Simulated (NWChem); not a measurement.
# HNC (hydrogen isocyanide): levels of theory compared

Wanted: a comparison of 6 runs (HF/3-21G, B3LYP/6-31G*, B3LYP/aug-cc-pVTZ, M06-2X/aug-cc-pVTZ, PBE0/aug-cc-pVTZ, r2SCAN/aug-cc-pVTZ) of HNC (hydrogen isocyanide). 

The results are computed with NWChem 7.3.0.

1 further run of the same task is left out (set aside as unsound or not needed). Runs told in other sessions of the task aren't counted.

**What is known from experiment.**

For gaseous hydrogen isocyanide in its ground vibrational state, the rotational constant B of HN¹³C is 43545.6000 ± 0.0047 MHz (one standard deviation), from a fit that combines the J = 1–0 frequency observed in the dark cloud LDN 1512 with laboratory data [1]. Hyperfine structure in the same astronomical transition gives ¹⁴N quadrupole couplings eQq of 272.5 ± 5.1 kHz for HN¹³C, with the other hyperfine parameters held fixed, and 288.2 ± 7.1 kHz for DNC [1]. An earlier laboratory value for HNC, quoted in the same paper, is 264.5 ± 4.6 kHz, which agrees with that for HN¹³C within the uncertainties [1]. Deuteration alters the zero-point averaging, which may explain part of the higher DNC value. The deuterium coupling in DNC is 265.9 ± 8.3 kHz [1].

A weak emission band near 3650 cm⁻¹, recovered by spectral reconstruction after photolysis of methyl cyanoformate at 193 nm, is tentatively assigned to the N–H stretch [2]. Anharmonicity places this fundamental roughly 170 cm⁻¹ below the harmonic wavenumber. The N–C stretch lies at 2027.6 cm⁻¹ in solid argon at 5 K, with a matrix-site variant at 2023.5 cm⁻¹ that weakens on annealing [4]. Circumstellar HNC around V4334 Sgr absorbs at 21.61 µm [3], a position that matches the bending fundamental, near 460 cm⁻¹.

Sources

[1] "Hyperfine structure in the J = 1-0 transitions of DCO+, DNC, and HN13C: astronomical observations and quantum-chemical calculations" (2009, arXiv:0909.0390)
[2] "Predissociation of methyl cyanoformate: The HCN and HNC channels" (2016, arXiv:1606.06230)
[3] "The infrared view of dust and molecules around V4334 Sgr (Sakurai's Object): a 20-year retrospective" (2020, arXiv:2002.00907)
[4] "Cyanides, Isocyanides, and Hydrides of Zn, Cd and Hg from Metal Atom and HCN Reactions: Matrix Infrared Spectra and Electronic Structure Calculations" (2021, doi:10.1002/cphc.202100011)

The runs below aren't set against these values.

**1. The structure to begin with**

The species is HNC (3 atoms), meant as a singlet with charge 0. As SMILES, `[C-]#[NH+]`. The coordinates come from a PBE0-D4/def2-TZVP relaxation.

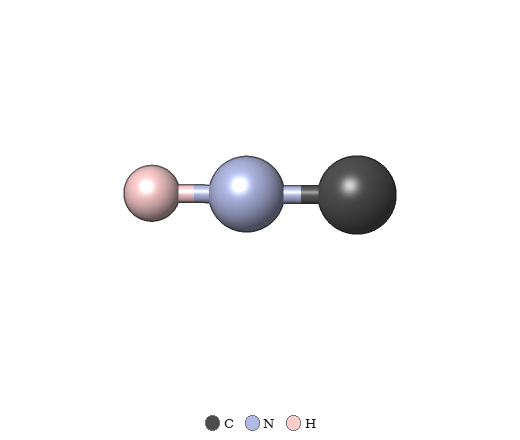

Viewed from a chosen angle; carbon dark grey, nitrogen light blue, hydrogen pink.

**2. Energy and gradient at HF/3-21G (run 1)**

run.py reads:

```python
from ase import Atoms
from ase.calculators.nwchem import NWChem

mol = Atoms(['C', 'N', 'H'], positions=[
    [-0.623470, 0.883520, -0.241540],
    [0.031410, -0.044070, 0.012200],
    [0.592060, -0.839450, 0.229340],
])

calc = NWChem(
    label='chn',
    theory='scf',
    memory='2200 mb',
    basis='3-21G',
    basispar='spherical bse',
    scf={'nopen': '0', 'rhf': None, 'thresh': '1e-08', 'maxiter': '80'},
)
mol.calc = calc

forces = mol.get_forces()
e = mol.get_potential_energy()
print(f"E = {e:.6f} eV")
print("forces (eV/A):")
for s, f in zip(mol.symbols, forces):
    print(f"{s:2s} {f[0]:10.5f} {f[1]:10.5f} {f[2]:10.5f}")
print("dipole (e A):", mol.get_dipole_moment().round(4))
```

Command:

```
$ export ASE_NWCHEM_COMMAND="nwchem PREFIX.nwi > PREFIX.nwo"
$ python run.py
```

Output:

```text
E = -2512.685650 eV
forces (eV/A):
C     0.25654   -0.36191    0.09950
N     0.14686   -0.21217    0.05662
H    -0.40346    0.57408   -0.15612
dipole (e A): [ 0.3315 -0.4702  0.1284]
```

The calculator wrote chn.nwi:

```
title "chn"

permanent_dir chn

scratch_dir chn

start chn

geometry units angstrom nocenter noautosym noautoz
  C  -6.2346999999999997e-01 8.8351999999999997e-01 -2.4154000000000000e-01
  N  3.1410000000000000e-02 -4.4069999999999998e-02 1.2200000000000001e-02
  H  5.9206000000000003e-01 -8.3945000000000003e-01 2.2933999999999999e-01
end

memory 2200 mb

basis spherical bse noprint
   * library 3-21G
end

scf
  nopen 0
  rhf
  thresh 1e-08
  maxiter 80
end

task scf gradient
```

chn.nwo:

```text
Northwest Computational Chemistry Package (NWChem) 7.3.0
             --------------------------------------------------------

           Job information
           ---------------

    nwchem branch   = 7.3.0
    use scalapack   = T
    input           = chn.nwi
    prefix          = chn.
    data base       = chn/chn.db
    status          = startup
    nproc           =        1

           Memory information
           ------------------

    heap     =     72089596 doubles =      550.0 Mbytes
    stack    =     72089601 doubles =      550.0 Mbytes
    global   =    144179200 doubles =     1100.0 Mbytes (distinct from heap & stack)
    total    =    288358397 doubles =     2200.0 Mbytes
    verify   = yes
    hardfail = no

           Directory information
           ---------------------

  0 permanent = chn
  0 scratch   = chn

                                NWChem Input Module
                                -------------------

                                        chn
                                        ---

[... 104 lines left out ...]
 Convergence threshold     :          1.000E-08
[... 12 lines left out ...]
       Final RHF  results
[... 3 lines left out ...]
      One-electron energy =   -172.469320328283
[... 1 line left out ...]
 Nuclear repulsion energy =     24.287416330679
[... 25 lines left out ...]
                       ROHF Final Molecular Orbital Analysis
[... 152 lines left out ...]
     L   x y z        total         open         nuclear
     -   - - -        -----         ----         -------
     0   0 0 0     -0.000000      0.000000     14.000000

     1   1 0 0      0.626390      0.000000     -5.534800
[... 8 lines of this table left out ...]
     2   0 0 2     -8.683353      0.000000      1.441596

                              NWChem Gradients Module
                              -----------------------

                                        chn

  wavefunction    =   RHF

                         RHF ENERGY GRADIENTS

    atom               coordinates                        gradient
                 x          y          z           x          y          z
   1 C      -1.178187   1.669611  -0.456444   -0.004989   0.007038  -0.001935
   2 N       0.059356  -0.083280   0.023055   -0.002856   0.004126  -0.001101
   3 H       1.118831  -1.586330   0.433390    0.007846  -0.011164   0.003036

                 ----------------------------------------
                 |  Time  |  1-e(secs)   |  2-e(secs)   |
                 ----------------------------------------
                 |  CPU   |       0.00   |       0.04   |
                 ----------------------------------------
                 |  WALL  |       0.00   |       0.04   |
                 ----------------------------------------

 Task  times  cpu:        0.2s     wall:        0.2s
 Total times  cpu:        0.2s     wall:        0.2s
```

It took 1.2 s on 1 thread of INTEL XEON PLATINUM 8581C at 2.10GHz (Emerald Rapids), shared host; peak memory 0.099 GiB.

**3. Energy and forces at B3LYP/6-31G(d) (Cartesian functions) (run 2)**

run.py reads:

```python
from ase import Atoms
from ase.calculators.nwchem import NWChem

molecule = Atoms(['C', 'N', 'H'], positions=[
    [-0.623470, 0.883520, -0.241540],
    [0.031410, -0.044070, 0.012200],
    [0.592060, -0.839450, 0.229340],
])

calc = NWChem(
    label='sp',
    theory='dft',
    memory='2200 mb',
    basis='6-31G*',
    dft={'xc': 'b3lyp', 'mult': '1', 'grid': 'xfine', 'convergence': 'energy 1e-08', 'iterations': '100', 'mulliken': None},
)
molecule.calc = calc

forces = molecule.get_forces()
e = molecule.get_potential_energy()
print(f"E = {e:.6f} eV")
print("forces (eV/A):")
for s, f in zip(molecule.symbols, forces):
    print(f"{s:2s} {f[0]:10.5f} {f[1]:10.5f} {f[2]:10.5f}")
print("dipole (e A):", molecule.get_dipole_moment().round(4))
```

Command:

```
$ export ASE_NWCHEM_COMMAND="nwchem PREFIX.nwi > PREFIX.nwo"
$ python run.py
```

Output:

```text
E = -2541.427507 eV
forces (eV/A):
C    -0.86204    1.22179   -0.33393
N     0.77663   -1.10146    0.30082
H     0.08541   -0.12033    0.03317
dipole (e A): [ 0.3482 -0.4937  0.1349]
```

The calculator wrote sp.nwi:

```
title "sp"

permanent_dir sp

scratch_dir sp

start sp

geometry units angstrom nocenter noautosym noautoz
  C  -6.2346999999999997e-01 8.8351999999999997e-01 -2.4154000000000000e-01
  N  3.1410000000000000e-02 -4.4069999999999998e-02 1.2200000000000001e-02
  H  5.9206000000000003e-01 -8.3945000000000003e-01 2.2933999999999999e-01
end

memory 2200 mb

basis noprint
   * library 6-31G*
end

dft
  xc b3lyp
  mult 1
  grid xfine
  convergence energy 1e-08
  iterations 100
  mulliken
end

task dft gradient
```

sp.nwo:

```text
Northwest Computational Chemistry Package (NWChem) 7.3.0
             --------------------------------------------------------

           Job information
           ---------------

    nwchem branch   = 7.3.0
    use scalapack   = T
    input           = sp.nwi
    prefix          = sp.
    data base       = sp/sp.db
    status          = startup
    nproc           =        1

           Memory information
           ------------------

    heap     =     72089594 doubles =      550.0 Mbytes
    stack    =     72089599 doubles =      550.0 Mbytes
    global   =    144179200 doubles =     1100.0 Mbytes (distinct from heap & stack)
    total    =    288358393 doubles =     2200.0 Mbytes
    verify   = yes
    hardfail = no

           Directory information
           ---------------------

  0 permanent = sp
  0 scratch   = sp

                                NWChem Input Module
                                -------------------

                                        sp
                                        --

[... 75 lines left out ...]
  convergence criterion.
[... 17 lines left out ...]
          Convergence on gradient requested:  5.00D-04
[... 26 lines left out ...]
          Convergence aids based upon iterative change in
[... 28 lines left out ...]
 1-e energy   =    -172.179328
[... 41 lines left out ...]
         Total DFT energy =      -93.395739009565
[... 2 lines left out ...]
    Exchange-Corr. energy =      -12.609995931346
[... 289 lines left out ...]
          Convergence on energy requested:  1.00D-08
[... 24 lines left out ...]
          Spatial weights used:  Erf1
[... 4 lines left out ...]
          total energy or number of iterations.
[... 18 lines left out ...]
                            NWChem DFT Gradient Module
                            --------------------------

                                        sp

  charge          =   0.00
  wavefunction    = closed shell

                         DFT ENERGY GRADIENTS

    atom               coordinates                        gradient
                 x          y          z           x          y          z
   1 C      -1.178187   1.669611  -0.456444    0.016764  -0.023760   0.006494
   2 N       0.059356  -0.083280   0.023055   -0.015103   0.021420  -0.005850
   3 H       1.118831  -1.586330   0.433390   -0.001661   0.002340  -0.000645

                 ----------------------------------------
                 |  Time  |  1-e(secs)   |  2-e(secs)   |
                 ----------------------------------------
                 |  CPU   |       0.00   |       0.24   |
                 ----------------------------------------
                 |  WALL  |       0.00   |       0.24   |
                 ----------------------------------------

 Task  times  cpu:        3.1s     wall:        3.1s
 Total times  cpu:        3.2s     wall:        3.2s
```

Run time: 4.2 s. Hardware: 1 thread of INTEL XEON PLATINUM 8581C at 2.10GHz (Emerald Rapids), shared host; peak memory 0.12 GiB.

Run 3 isn't shown in full; the table further down has it.

**4. Energy and forces at M06-2X/aug-cc-pVTZ (run 4)**

job.nw reads:

```
echo
start job
memory stack 880 mb heap 220 mb global 1100 mb

geometry units angstrom noautosym nocenter noautoz
  C     -0.623470     0.883520    -0.241540
  N      0.031410    -0.044070     0.012200
  H      0.592060    -0.839450     0.229340
end

basis spherical bse
  * library aug-cc-pVTZ
end

dft
  xc m06-2x
  grid fine
  convergence energy 1e-08
  iterations 100
  mulliken
end

task dft gradient
```

Command:

```
$ nwchem job.nw > job.out
```

Output:

```text
[...]
          Wavefunction type:  closed shell.
          No. of atoms     :     3
          No. of electrons :    14
[...]
          Charge           :     0
          Spin multiplicity:     1
[...]
          AO basis - number of functions:   115
[...]
              XC Information
              --------------
                       M06-2X Method XC Functional
                     Hartree-Fock (Exact) Exchange  0.540
                        M06-2X Exchange Functional  1.000
                      M06-2X Correlation Potential  1.000
[...]
 d= 0,ls=0.0,diis     1    -93.3870101574 -1.18D+02  3.69D-03  1.84D-01     2.3
[...]
 d= 0,ls=0.0,diis     8    -93.4034420679 -1.61D-09  2.66D-07  6.41D-11    15.2
         Total DFT energy =      -93.403442067945
      One electron energy =     -173.345538946215
           Coulomb energy =       68.220252732784
    Exchange-Corr. energy =      -12.565572185193
 Nuclear repulsion energy =       24.287416330679
[...]
      Total Density - Mulliken Population Analysis
     ---------------------------------------------
    Atom       Charge   Shell Charges
 -----------   ------   -------------------------------------------------------
    1 C    6     6.37   1.97  0.23  0.95  0.80  0.11  0.70  1.14  0.36  0.00  0.03  0.06  0.00  0.01  0.00
    2 N    7     6.91   1.96  0.22  0.91  0.29 -0.07  1.06  1.80  0.69  0.01  0.01  0.01  0.02  0.01 -0.01
    3 H    1     0.72   0.25  0.36 -0.02 -0.01  0.01  0.06  0.02  0.00  0.03
[...]
  wavefunction    = closed shell
                         DFT ENERGY GRADIENTS
    atom               coordinates                        gradient
                 x          y          z           x          y          z
   1 C      -1.178187   1.669611  -0.456444   -0.002454   0.003459  -0.000952
   2 N       0.059356  -0.083280   0.023055    0.003123  -0.004389   0.001213
   3 H       1.118831  -1.586330   0.433390   -0.000670   0.000931  -0.000261
[...]
```

It took 32 s on 1 thread of INTEL XEON PLATINUM 8581C at 2.10GHz (Emerald Rapids), shared host; peak memory 0.12 GiB.

Run 5 isn't shown in full; the table further down has it.

**5. Energy and gradient at r2SCAN/aug-cc-pVTZ (run 6)**

geom.nw reads:

```
start geom
memory 2200 mb
charge 0
geometry units angstroms noautosym nocenter noautoz
C       -0.623470       0.883520      -0.241540
N        0.031410      -0.044070       0.012200
H        0.592060      -0.839450       0.229340
end
basis spherical bse
C library aug-cc-pVTZ
N library aug-cc-pVTZ
H library aug-cc-pVTZ
end
dft
xc r2scan
mult 1
grid fine
convergence energy 1e-08
maxiter 100
mulliken
end
task dft gradient
```

Command:

```
$ nwchem geom.nw > geom.out
```

Output:

```text
[...]
          Wavefunction type:  closed shell.
          No. of atoms     :     3
          No. of electrons :    14
[...]
          Charge           :     0
          Spin multiplicity:     1
[...]
          AO basis - number of functions:   115
[...]
              XC Information
              --------------
                      r^2SCAN Method XC Functional
               r^2SCAN metaGGA Exchange Functional  1.000
                     r^2SCAN Correlation Potential  1.000
[...]
 d= 0,ls=0.0,diis     1    -93.3631000790 -1.18D+02  4.10D-03  2.14D-01     2.3
[...]
 d= 0,ls=0.0,diis     8    -93.3798461527  6.72D-09  7.44D-07  7.18D-08    15.2
         Total DFT energy =      -93.379846152715
      One electron energy =     -173.395895587088
           Coulomb energy =       68.275560938996
    Exchange-Corr. energy =      -12.546927835302
 Nuclear repulsion energy =       24.287416330679
[...]
      Total Density - Mulliken Population Analysis
     ---------------------------------------------
    Atom       Charge   Shell Charges
 -----------   ------   -------------------------------------------------------
    1 C    6     6.28   1.98  0.22  0.93  0.73  0.09  0.71  1.17  0.38  0.00  0.03  0.05 -0.01  0.01  0.00
    2 N    7     6.97   1.96  0.22  0.90  0.32 -0.05  1.06  1.76  0.72  0.02  0.00  0.02  0.02  0.01 -0.00
    3 H    1     0.75   0.25  0.38 -0.01 -0.00  0.02  0.06  0.02  0.00  0.03
[...]
  wavefunction    = closed shell
                         DFT ENERGY GRADIENTS
    atom               coordinates                        gradient
                 x          y          z           x          y          z
   1 C      -1.178187   1.669611  -0.456444    0.004515  -0.006409   0.001748
   2 N       0.059356  -0.083280   0.023055   -0.004230   0.006021  -0.001637
   3 H       1.118831  -1.586330   0.433390   -0.000285   0.000388  -0.000111
[...]
```

Run time: 32 s. Hardware: 1 thread of INTEL XEON PLATINUM 8581C at 2.10GHz (Emerald Rapids), shared host; peak memory 0.12 GiB.

**6. All runs side by side**

```csv
run,level,Cartesian functions,iteration cap,energy (Eh),dipole moment (D),HOMO energy (eV),LUMO energy (eV),wall time
1,HF/3-21G,no,80,-92.339495,2.83,-12.87,5.88,1.2 s
2,B3LYP/6-31G* (Cartesian functions),yes,100,-93.395739,2.97,-8.43,0.85,4.2 s
3,B3LYP/aug-cc-pVTZ,no,100,-93.440458,3.07,-8.97,-0.47,29 s
4,M06-2X/aug-cc-pVTZ,no,100,-93.403442,3.03,-10.68,-0.26,32 s
5,PBE0/aug-cc-pVTZ,no,100,-93.321718,3.08,-9.20,-0.18,30 s
6,r2SCAN/aug-cc-pVTZ,no,100,-93.379846,3.13,-7.99,-0.54,32 s
```

**7. Results**

| quantity | value |
| --- | --- |
| run 6: total energy | -93.37985 Eh |
| run 6: dipole moment | 3.13 D |
| run 6: HOMO energy | -7.99 eV |
| run 6: LUMO energy | -0.54 eV |
| run 6: HOMO–LUMO gap | 7.45 eV |
| run 6: largest force on an atom | 0.413 eV/Å |

What this shows: The dipole moment (its size) runs from 2.83 D (HF/3-21G) to 3.13 D (r2SCAN/aug-cc-pVTZ). The two ends differ in method and basis. The HOMO–LUMO gap runs from 7.45 eV (r2SCAN/aug-cc-pVTZ) to 18.75 eV (HF/3-21G). Totals of different functionals can't be ranked against each other. All runs together took 2.1 min, the longest 32 s.
